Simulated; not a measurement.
# Electron bands of ZrSe₂, by element

ZrSe₂, trigonal, space group P3̄m1 (No. 164), a = 3.798 Å and c = 6.192 Å. Calculated with the LDA functional and spin–orbit coupling (a plane-wave cutoff of 420 eV and 12 × 12 × 6 k-points). The size of the dots shows how much of each state lies on each element, as shares of the weight projected on atoms.

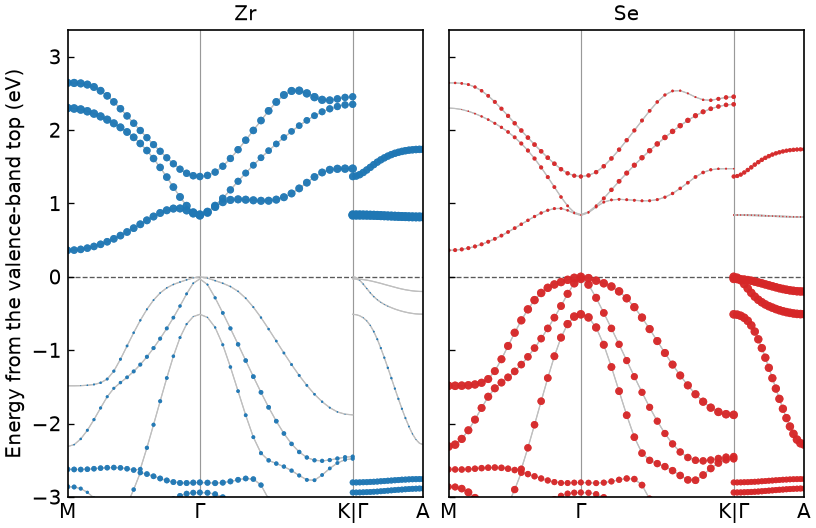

At the valence-band top, at Γ, nearly all of the weight lies on Se. At the conduction-band bottom, at M, 79 % of the weight lies on Zr and 21 % on Se. Along this path the valence-band top lies at Γ and the conduction-band bottom at M. The gap between them is 0.36 eV and indirect; the smallest vertical gap is 0.84 eV, at Γ. LDA as a rule gives too small a gap, so the measured one is probably larger.

Run time: 40 s on 4 threads of Arm Neoverse V2, shared host (SCF and bands, LDA, spin-orbit, ZrSe2, 3 atoms, k-mesh 12×12×6, cutoff 420 eV).
